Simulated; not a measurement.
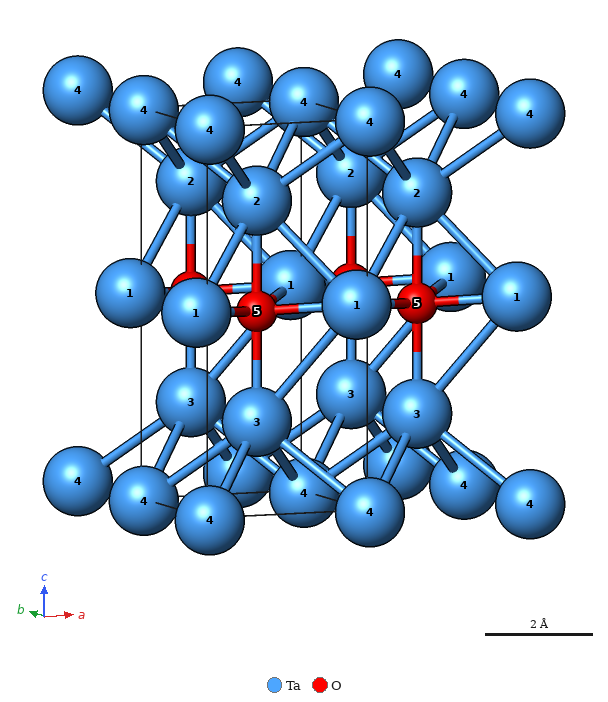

**Figure 1.** The structure as given in the input (ball-and-stick view of the cell of the calculation, repeated 2 × 2 × 1, seen slightly off an axis; atoms are numbered from 1 in the order of the input). An atom can appear more than once, as a periodic image.

Run report: Ta4O, single-point calculation

System: Ta4O (P1, 5 atoms in the cell).
Method: DFT, PBE, plane waves, PAW, Ueff = 4 eV on Ta d, no spin polarisation.

The structure derives from a Materials Project entry. Figures and captions count atoms from 1; the log counts them from 0 in places.

### The program's output
```
Ta: projections on atomic orbitals take those of the free atom [Kr 4d10 4f14] 5s2 5p6 5d3 6s2, of charge +0.00 (hamiltonian.pseudopotentials.projection_atoms); the dataset's partial waves leave at most 6.0e-5 of an orbital's norm unspanned inside its sphere
O: projections on atomic orbitals take those of the free atom [He] 2s2 2p4, of charge +0.00 (hamiltonian.pseudopotentials.projection_atoms); the dataset's partial waves leave at most 1.9e-8 of an orbital's norm unspanned inside its sphere
Engine: dft, aarch64-unknown-linux-gnu
Pseudopotentials: kind: paw
Pseudopotential: Ta, paw, valence charge 13, recommended cutoff 420 eV (normal), Ta.paw
Pseudopotential: O, paw, valence charge 6, recommended cutoff 420 eV (normal), O.paw
Functional definition: PBE
  parameter kappa = 0.804
  parameter beta = 0.06672455060314922
  exchange = pbe_x(kappa = kappa, mu = beta*pi^2/3)
  correlation = pbe_c(beta = beta)
Crystal: 5 atoms, lattice volume = 78.340 Å³
Basis set: ecut = 420 eV, 1569 PW (Γ), exchange–correlation on 48×48×100 points (8 copies of the dense FFT grid, shifted against one another)
Bands: 35, of which v1, the nominal top of the filled ones, is band 29 counted from 1 (28 counted from 0)
Symmetry: 1 space group operations
Space group: P1 (ITA 1), of the structure as read, at distance tolerance 4.3e-5 Å
k-points: 304 of 600 (time reversal used)
Non-local potential: Ta, projectors of the file, l = 0: 3, l = 1: 2, l = 2: 2, l = 3: 1
Non-local potential: O, projectors of the file, l = 0: 2, l = 1: 2, l = 2: 1
PAW form: soft (Blöchl's): semilocal exchange-correlation on the pseudo side does not see the compensation charge
PAW one-centre angular grid: Ta, 590 points (default); XC on 64 Gauss nodes
PAW one-centre angular grid: O, 110 points (default); XC on 64 Gauss nodes
Initial density: superposition of atomic densities (chi_scale 0.1, normalization cell, long waves of neutral atoms under a Hubbard term (reshape's long-wave potential 1.23 eV rms, cloud 2.36 Å wide))
Initial wavefunctions: pseudopotential atomic-orbital guess
Functional: x = pbe(κ = 0.804, μ = 0.2195149727645171), c = pbe(β = 0.06672455060314922)
SCF iter   1: F=—  HF=-40288.779658 eV  |F-HF|=—  |Δ(HF+E_count)|=         —  Δρ=1.63e-1  dr2=1.14e2  ethr=3.10e-3  ⟨swp⟩=5.8  Hψ=43549  notcnv=0
preconditioner: auto → Kerker (q_TF=auto, 2.595 Å⁻¹)  [metal: Δε(μ)=0.002 eV  Ē_g=6.461 eV  σ=0.150 eV  W_gap=0.01  n_scr=26 (ndim 8)  ℏωp=21.4 eV  f_vac=0.000  D(μ)=1.93/eV (n_scr^D=16)]
SCF iter   2: F=—  HF=-40280.796359 eV  |F-HF|=—  |Δ(HF+E_count)|=    7.98e0  Δρ=7.46e-2  dr2=3.72e1  ethr=3.10e-3  ⟨swp⟩=4.0  Hψ=25014  notcnv=0  defer=257
SCF iter   3: F=—  HF=-40277.560383 eV  |F-HF|=—  |Δ(HF+E_count)|=    3.24e0  Δρ=5.05e-2  dr2=4.18e0  ethr=3.10e-3  ⟨swp⟩=5.0  Hψ=22539  notcnv=0  defer=236
SCF iter   4: F=—  HF=-40277.291639 eV  |F-HF|=—  |Δ(HF+E_count)|=   2.69e-1  Δρ=2.80e-2  dr2=1.05e0  ethr=3.10e-3  ⟨swp⟩=4.1  Hψ=20672  notcnv=0  defer=197
SCF iter   5: F=—  HF=-40277.315659 eV  |F-HF|=—  |Δ(HF+E_count)|=   2.40e-2  Δρ=1.30e-2  dr2=9.48e-1  ethr=1.82e-3  ⟨swp⟩=4.2  Hψ=20996  notcnv=0  defer=201
SCF iter   6: F=—  HF=-40277.253227 eV  |F-HF|=—  |Δ(HF+E_count)|=   6.24e-2  Δρ=5.99e-3  dr2=1.84e-1  ethr=1.63e-3  ⟨swp⟩=1.1  Hψ=10750  notcnv=0  defer=202
SCF iter   7: F=—  HF=-40277.240245 eV  |F-HF|=—  |Δ(HF+E_count)|=   1.30e-2  Δρ=1.20e-3  dr2=1.18e-3  ethr=3.17e-4  ⟨swp⟩=2.0  Hψ=13198  notcnv=0  defer=198
SCF iter   8: F=—  HF=-40277.240594 eV  |F-HF|=—  |Δ(HF+E_count)|=   3.49e-4  Δρ=3.86e-4  dr2=3.15e-4  ethr=2.03e-6  ⟨swp⟩=2.2  Hψ=14654  notcnv=0  defer=197
SCF iter   9: F=—  HF=-40277.240606 eV  |F-HF|=—  |Δ(HF+E_count)|=   1.19e-5  Δρ=1.21e-4  dr2=1.50e-5  ethr=5.43e-7  ⟨swp⟩=2.0  Hψ=12470  notcnv=0  defer=197
SCF iter  10: F=—  HF=-40277.240610 eV  |F-HF|=—  |Δ(HF+E_count)|=   4.25e-6  Δρ=5.11e-5  dr2=2.28e-6  ethr=2.58e-8  ⟨swp⟩=2.0  Hψ=14126  notcnv=0  defer=199
SCF iter  11: F=—  HF=-40277.240611 eV  |F-HF|=—  |Δ(HF+E_count)|=   1.34e-6  Δρ=2.75e-5  dr2=1.54e-6  ethr=3.94e-9  ⟨swp⟩=2.0  Hψ=13926  notcnv=0  defer=199
SCF iter  12: F=—  HF=-40277.240612 eV  |F-HF|=—  |Δ(HF+E_count)|=   2.37e-7  Δρ=9.81e-6  dr2=2.58e-7  ethr=2.65e-9  ⟨swp⟩=2.0  Hψ=13535  notcnv=0  defer=199
SCF iter  13: F=-40277.240612 eV  HF=-40277.240612 eV  |F-HF|=1.04e-8  |Δ(HF+E_count)|=   1.97e-8  Δρ=4.19e-6  dr2=1.93e-8  ethr=1.72e-10  ⟨swp⟩=12.1  Hψ=53420  notcnv=0
SCF 1 converged in 13 iterations: F = -40277.240612 eV  dr2 = 1.93e-8
  greatest PAW one-centre occupation: 1.000 electrons in one spin orbital (limit 2), on the Ta atom at site 3 (counted from 0), in its partial waves of l = 0
```

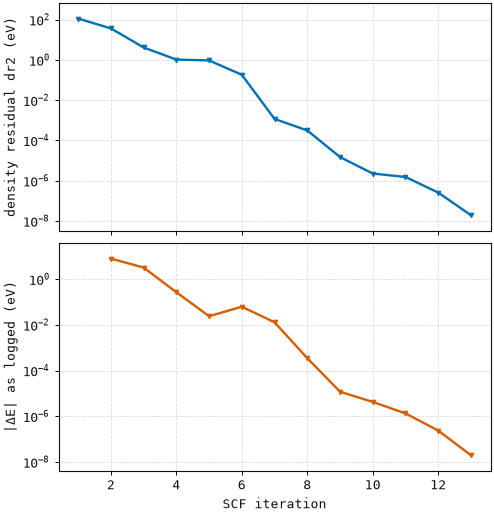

**Figure 2.** Convergence of the self-consistent field: density residual dr2 and size of the energy change against the SCF iteration. The residual falls at every step.

```
SCF converged after 13 iterations
Free energy (F): -40277.240612 eV
Harris-Foulkes:  -40277.240612 eV  (|F-HF|=1.04e-8)
Internal energy: -40277.208174 eV  (E = F + TS)
E sigma→0 (E₀):  -40277.224393 eV
Entropy (-TS):   -0.032438 eV (-6.488 meV/atom)
Fermi energy:    19.031875 eV
--- Per-component energies (eV) ---
  E_band       = -405.884987
  E_kinetic    = 1646.827039
  E_local      = -2600.435475  (includes V_loc(G=0)·N_el)
  E_nonlocal   = 107.849831
  E_hartree    = 918.204985
  E_xc         = -949.168096
  E_vxc        = -912.478837  (∫ρ·V_xc dr)
  E_hubbard    = 18.558589  (on-site DFT+U / exact-exchange correction)
  E_vhub       = 4.933022  (the Hubbard potential's part of the band-sum identity)
  E_paw        = -33745.810894  (= ΣΔE_a)
  E_vpaw       = -488.994143  (= ΣTr[D̂ρ^β])
  E_aug_tail   = 0.003163  (compensation charges beyond the density's cutoff)
  E_ewald      = -5673.237317
  E_smearing   = -0.032438  (= −TS)
  E_closure    = 0.000000  (closes the sum)
  Σ components = -40277.240612   (vs F -40277.240612, Δ=0.00e0)
--- Forces (eV/Å), atoms counted from 1 ---
  atom   1  Ta     2.13721287    -4.04610702    -0.76984074
  atom   2  Ta    -0.51430860     1.28524240     0.58968697
  atom   3  Ta    -0.32453020     0.84801824     0.26192603
  atom   4  Ta     0.10489573    -0.33197919     0.40568400
  atom   5  O     -1.40325998     2.24479791    -0.48754341
  max |Σ_I F_I| component: 8.71e-5 eV/Å
--- Stress (GPa, compression-positive) ---
       18.561701      -4.590730       0.020136
       -4.590730      10.524027       0.230495
        0.020135       0.230495       8.276077
  P = ⅓ Tr σ = 12.4539 GPa (124.539 kbar)
--- Band table (eV; the first three rows and the last of 304) ---
  k-point 0: bands = ["-49.8093", "-49.2097", "-48.8036", "-48.1457", "-16.6121", "-16.4737", "-16.2333", "-15.9270", "-15.6506", "-15.5878", "-15.5718", "-15.2613", "-15.2115", "-14.7342", "-14.4711", "-14.4485", "-3.1030", "10.5437", "11.1691", "11.4202", "11.6986", "14.7068", "15.1600", "15.4769", "17.2339", "17.7376", "18.0571", "18.9651", "19.2425", "19.7135", "19.9302", "20.0093", "20.5412", "20.7847", "21.3328"]
  k-point 1: bands = ["-49.8097", "-49.2102", "-48.8039", "-48.1458", "-16.6111", "-16.4733", "-16.2381", "-15.9215", "-15.6519", "-15.5928", "-15.5635", "-15.2607", "-15.2110", "-14.7392", "-14.4710", "-14.4487", "-3.0995", "10.3499", "11.1951", "11.5649", "11.7957", "14.3340", "15.4374", "15.5026", "17.0034", "17.9566", "18.0803", "19.0608", "19.3267", "19.6586", "19.8659", "20.0103", "20.6301", "20.9568", "21.3584"]
  k-point 2: bands = ["-49.8105", "-49.2110", "-48.8045", "-48.1461", "-16.6092", "-16.4726", "-16.2474", "-15.9111", "-15.6543", "-15.5987", "-15.5508", "-15.2596", "-15.2101", "-14.7492", "-14.4707", "-14.4493", "-3.0923", "10.0912", "11.2068", "11.6241", "12.2148", "13.7462", "15.5575", "15.7824", "16.7217", "17.9718", "18.3676", "19.1615", "19.5445", "19.5891", "19.7656", "20.0386", "20.8382", "21.0799", "21.4683"]
  k-point 303: bands = ["-49.7903", "-49.1899", "-48.7793", "-48.1339", "-16.9352", "-16.7033", "-16.1017", "-15.9417", "-15.8979", "-15.8151", "-15.5693", "-15.4686", "-15.3983", "-14.8262", "-14.5672", "-14.5583", "-2.6477", "10.5658", "11.1137", "11.3195", "15.2589", "15.7902", "15.8380", "15.9916", "16.2276", "17.1825", "17.2102", "18.9457", "18.9928", "19.7985", "20.5548", "22.0697", "22.5130", "23.5930", "23.6654"]
Occupation matrices written to [file]
```

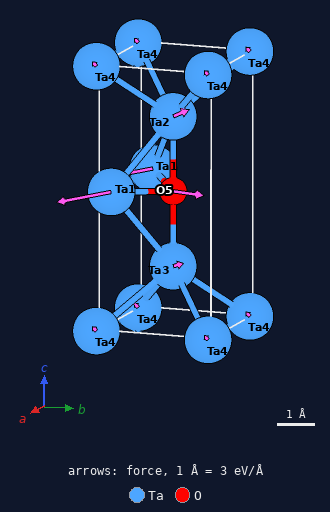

**Figure 3.** Forces on the atoms as pink arrows (ball-and-stick view of the cell of the calculation, seen slightly off an axis; atoms are numbered from 1 in the order of the input). The largest act on Ta1 (4.64 eV/Å); O5 (2.69 eV/Å); Ta2 (1.50 eV/Å). The geometry is not a stationary point of this energy.

This output came from the following input.

### Input file
```yaml
crystal:
  lattice:
    - [3.2547070441, 0.0, 0.0]
    - [0.0, 3.2547070441, 0.0]
    - [0.0, 0.0, 7.3953866538]
  atoms:
    - { symbol: Ta, position: [-0.0275645296, 0.0958951964, 0.5210083228] }
    - { symbol: Ta, position: [0.5068911324, 0.4760262009, 0.7776606486] }
    - { symbol: Ta, position: [0.5068911324, 0.4760262009, 0.21183519] }
    - { symbol: Ta, position: [0.0068911324, -0.0239737991, -0.0052520807] }
    - { symbol: O, position: [0.5068911324, 0.4760262009, 0.4947479193] }
basis:
  ecutwfc: 420
kpoints:
  mp_grid: { grid: [10, 10, 6] }
hamiltonian:
  xc: pbe
  hubbard: { sites: [{ species: Ta, l: d, u_eff: 4.0 }], double_counting: fll }
scf:
  occupations: { method: gaussian, width: 0.15 }
output:
  forces: true
  eigenvalues: true
  stress: true
```

Launched with:
```bash
dft run input.yaml --threads 2 --pin off --max-ram 5120MiB --backend cpu --events-out ev --progress --plain --runs-dir out
```

### Results in brief

```tsv
quantity	value
outcome	converged
space group (tolerance 0.01 Å)	P1 (1)
electrons treated	58
free energy	−40277.2406 eV
Fermi energy	19.032 eV
gap on the k-point mesh	none (metallic)
pressure	12.45 GPa
largest force (length of the vector)	4.640 eV/Å
hardware	2 threads of Arm Neoverse V1, 24 GiB of memory available, shared host
wall time	73 s (CPU time 2.4 min)
peak memory	1.3 GiB
```

### Remarks

Settings chosen away from the usual ones: hamiltonian.hubbard set to {"sites": [{"species": "Ta", "l": "d", "u_eff": 4.0}], "double_counting": "fll"}. Spin–orbit coupling is left out, which matters for Ta.
